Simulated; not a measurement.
**A series of single points on SrTiO$_{3}$**

System: SrTiO$_{3}$ (C2/m, 10 atoms in the cell).
Method: DFT PBE, scalar-relativistic, plane waves, PAW, PAW set soft_1, no spin polarisation.

The 7 runs differ only in the geometry, by a strain of the cell at fixed fractional positions. Against run 4, the strain is εxx = η, εxy = −0.02 η, εxz = −0.02 η, εyy = η, εyz = −0.02 η and εzz = η. The structure derives from an entry of the Crystallography Open Database.

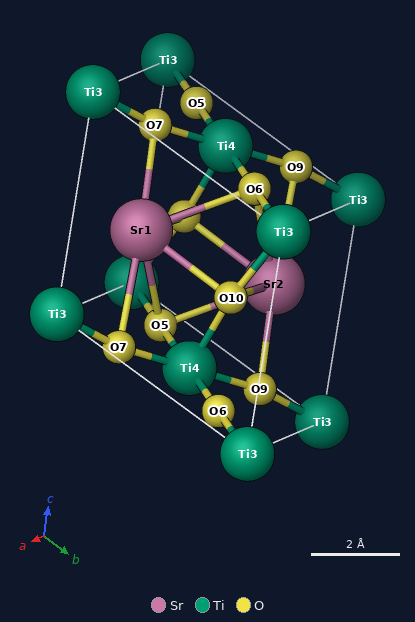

Figure 1. The structure of run 4 (ball-and-stick view of the cell of the calculation, seen slightly off an axis; atoms are numbered from 1 in the order of the input).

## Input of run 4
```yaml
crystal:
  lattice:
    - [-2.6430916942, 2.8009607905, 3.9467274087]
    - [2.8009607905, -2.6430916942, 3.9467274087]
    - [2.7541948061, 2.7541948061, -3.8356242968]
  atoms:
    - { symbol: Sr, position: [0.75, 0.25, 0.5] }
    - { symbol: Sr, position: [0.25, 0.75, 0.5] }
    - { symbol: Ti, position: [0.0, 0.0, 0.0] }
    - { symbol: Ti, position: [0.5, 0.5, 0.0] }
    - { symbol: O, position: [0.25, 0.25, 0.0] }
    - { symbol: O, position: [0.75, 0.75, 0.0] }
    - { symbol: O, position: [0.7280787197, 0.2280787197, 0.9561574394] }
    - { symbol: O, position: [0.2280787197, 0.2719212803, 0.5] }
    - { symbol: O, position: [0.2719212803, 0.7719212803, 0.0438425606] }
    - { symbol: O, position: [0.7719212803, 0.7280787197, 0.5] }
basis:
  ecutwfc: 520.0
kpoints:
  mp_grid: { grid: [8, 8, 8] }
hamiltonian:
  xc: pbe
  pseudopotentials: { kind: paw, paw: { folder: soft_1 } }
scf:
  occupations: { method: gaussian, width: 0.05 }
output:
  forces: true
  stress: true
  eigenvalues: true
```

Command:
```bash
dft run input.yaml --threads 4 --pin off --max-ram 8192MiB --backend cpu --events-out ev --progress --plain --runs-dir out
```

Lattice vectors (Å) and fractional positions of run 4:
```
  -2.643092    2.800961    3.946727
   2.800961   -2.643092    3.946727
   2.754195    2.754195   -3.835624
Sr  0.750000  0.250000  0.500000
Sr  0.250000  0.750000  0.500000
Ti  0.000000  0.000000  0.000000
Ti  0.500000  0.500000  0.000000
O   0.250000  0.250000  0.000000
O   0.750000  0.750000  0.000000
O   0.728079  0.228079  0.956157
O   0.228079  0.271921  0.500000
O   0.271921  0.771921  0.043843
O   0.771921  0.728079  0.500000
```

Run 5 differs from it as follows:
```diff
-    - [-2.6430916942, 2.8009607905, 3.9467274087]
-    - [2.8009607905, -2.6430916942, 3.9467274087]
-    - [2.7541948061, 2.7541948061, -3.8356242968]
+    - [-2.6708674721, 2.8287365685, 3.9861946828]
+    - [2.8287365685, -2.6708674721, 3.9861946828]
+    - [2.7819705841, 2.7819705841, -3.8750915709]
```

## Results, with one run withheld

| run | strain parameter η (%) | free energy per atom, from the lowest run given (meV) | pressure (GPa) | gap on the mesh (eV) |
| --- | --- | --- | --- | --- |
| 1 | −3.0024 | 64.23 | 19.87 | 1.98 |
| 2 | −2.0016 | 28.83 | 12.55 | 1.93 |
| 3 | −1.0008 | 7.87 | 6.16 | 1.87 |
| 4 | 0.0000 | 0.00 | 0.60 | 1.82 |
| 5 | 1.0008 | ? | ? | ? |
| 6 | 2.0016 | 18.57 | −8.40 | 1.70 |
| 7 | 3.0024 | 42.80 | −12.00 | 1.64 |

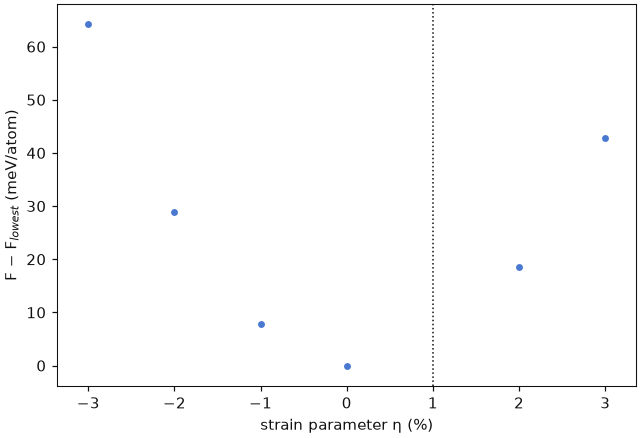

Figure 2. Free energy per atom of the runs given; the dotted line marks run 5.

What should run 5 give?

A cubic polynomial in the coordinate, fitted to the 6 runs given, misses them by at most 0.05 meV per atom. With x = η + 0.1668, it reads F = 0.41161 − 3.7588 x + 6.04 x² − 0.20057 x³ (meV per atom). At run 5 it gives 3.94 meV per atom, and the run itself gives 3.95. The fit has its minimum at η = 0.1493 %. The gap on the mesh goes, without turning, from 1.98 eV in run 1 to 1.64 eV in run 7; run 5 has 1.76 eV. These are gaps of this functional on this mesh, which can miss the band edges; they aren't the measured gap.

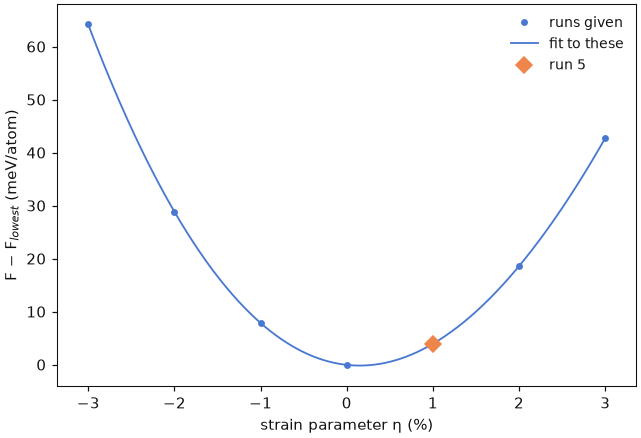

Figure 3. The fit and the withheld run.

## Output, shortened to warnings, some set-up lines, iterations and results (run 5)
```
Basis set: ecut = 520 eV, 3373 PW (Γ), exchange–correlation on 90×90×90 points (8 copies of the dense FFT grid, shifted against one another)
Symmetry: 4 space group operations
k-points: 150 of 512
Initial density: superposition of atomic densities (chi_scale 0.1, normalization cell, long waves kept (reshape's long-wave potential 0.00 eV rms))
[...]
SCF iter   1: F=—  HF=-15509.203047 eV  |F-HF|=—  |Δ(HF+E_count)|=         —  Δρ=4.98e-2  dr2=3.08e0  ethr=3.10e-3  ⟨swp⟩=11.4  Hψ=37258  notcnv=0  defer=6
SCF iter   2: F=—  HF=-15508.915992 eV  |F-HF|=—  |Δ(HF+E_count)|=   2.87e-1  Δρ=2.82e-2  dr2=1.19e0  ethr=3.10e-3  ⟨swp⟩=3.2  Hψ=15156  notcnv=0  defer=438
SCF iter   3: F=—  HF=-15508.813894 eV  |F-HF|=—  |Δ(HF+E_count)|=   1.02e-1  Δρ=7.06e-3  dr2=3.49e-2  ethr=1.49e-3  ⟨swp⟩=2.7  Hψ=13723  notcnv=0  defer=438
SCF iter   4: F=—  HF=-15508.824285 eV  |F-HF|=—  |Δ(HF+E_count)|=   1.04e-2  Δρ=2.52e-3  dr2=5.16e-3  ethr=4.36e-5  ⟨swp⟩=2.6  Hψ=13893  notcnv=0  defer=288
SCF iter   5: F=—  HF=-15508.827181 eV  |F-HF|=—  |Δ(HF+E_count)|=   2.90e-3  Δρ=4.62e-4  dr2=2.52e-4  ethr=6.46e-6  ⟨swp⟩=2.1  Hψ=12974  notcnv=0  defer=288
SCF iter   6: F=—  HF=-15508.827525 eV  |F-HF|=—  |Δ(HF+E_count)|=   3.44e-4  Δρ=1.17e-4  dr2=2.07e-5  ethr=3.15e-7  ⟨swp⟩=2.0  Hψ=11659  notcnv=0  defer=288
SCF iter   7: F=—  HF=-15508.827686 eV  |F-HF|=—  |Δ(HF+E_count)|=   1.61e-4  Δρ=3.64e-5  dr2=1.95e-6  ethr=2.59e-8  ⟨swp⟩=2.0  Hψ=11710  notcnv=0  defer=288
SCF iter   8: F=—  HF=-15508.827686 eV  |F-HF|=—  |Δ(HF+E_count)|=   5.37e-7  Δρ=1.23e-5  dr2=1.53e-7  ethr=2.44e-9  ⟨swp⟩=2.0  Hψ=12276  notcnv=0  defer=288
SCF iter   9: F=-15508.827686 eV  HF=-15508.827686 eV  |F-HF|=5.17e-10  |Δ(HF+E_count)|=   1.59e-8  Δρ=2.64e-6  dr2=7.02e-9  ethr=1.25e-10  ⟨swp⟩=14.4  Hψ=38216  notcnv=0
SCF 1 converged in 9 iterations: F = -15508.827686 eV  dr2 = 7.02e-9
SCF converged after 9 iterations
Free energy (F): -15508.827686 eV
Harris-Foulkes:  -15508.827686 eV  (|F-HF|=5.17e-10)
Internal energy: -15508.827686 eV  (E = F + TS)
E sigma→0 (E₀):  -15508.827686 eV
Fermi energy:    10.091341 eV
--- Per-component energies (eV) ---
  E_band       = -468.927071
  E_kinetic    = 2032.796625
  E_local      = -5028.837237  (includes V_loc(G=0)·N_el)
  E_nonlocal   = 893.033304
  E_hartree    = 1736.526821
  E_xc         = -1017.906977
  E_vxc        = -1157.412976  (∫ρ·V_xc dr)
  E_paw        = -8434.126920  (= ΣΔE_a)
  E_vpaw       = -681.560285  (= ΣTr[D̂ρ^β])
  E_aug_tail   = 0.001185  (compensation charges beyond the density's cutoff)
  E_ewald      = -5690.314487
  E_smearing   = -0.000000  (= −TS)
  E_closure    = 0.000000  (closes the sum)
  Σ components = -15508.827686   (vs F -15508.827686, Δ=0.00e0)
--- Forces (eV/Å), atoms counted from 1 ---
  atom   1  Sr    -0.04949638    -0.04949638    -0.02361653
  atom   2  Sr     0.04949638     0.04949638     0.02361653
  atom   3  Ti     0.00000000     0.00000000    -0.00000000
  atom   4  Ti     0.00000000    -0.00000000     0.00000000
  atom   5  O      0.00793831    -0.00793831     0.00000000
  atom   6  O     -0.00793831     0.00793831    -0.00000000
  atom   7  O      0.01514943     0.01514943    -0.03026948
  atom   8  O     -0.01344340     0.01344340    -0.00000000
  atom   9  O     -0.01514943    -0.01514943     0.03026948
  atom  10  O      0.01344340    -0.01344340     0.00000000
  max |Σ_I F_I| component: 5.20e-18 eV/Å
--- Stress (GPa, compression-positive) ---
       -4.061630      -3.724607      -4.212776
       -3.724607      -4.061630      -4.212776
       -4.212776      -4.212776      -4.563391
  P = ⅓ Tr σ = -4.2289 GPa (-42.289 kbar)
```

Cost: 7 timed runs behind this (PBE single point; inputs of 10 atoms) took 13 to 16 s of wall time each (median 13 s), on 4 threads of Intel Xeon Platinum 8488C (Sapphire Rapids). The hosts were shared, and the program was a development build.
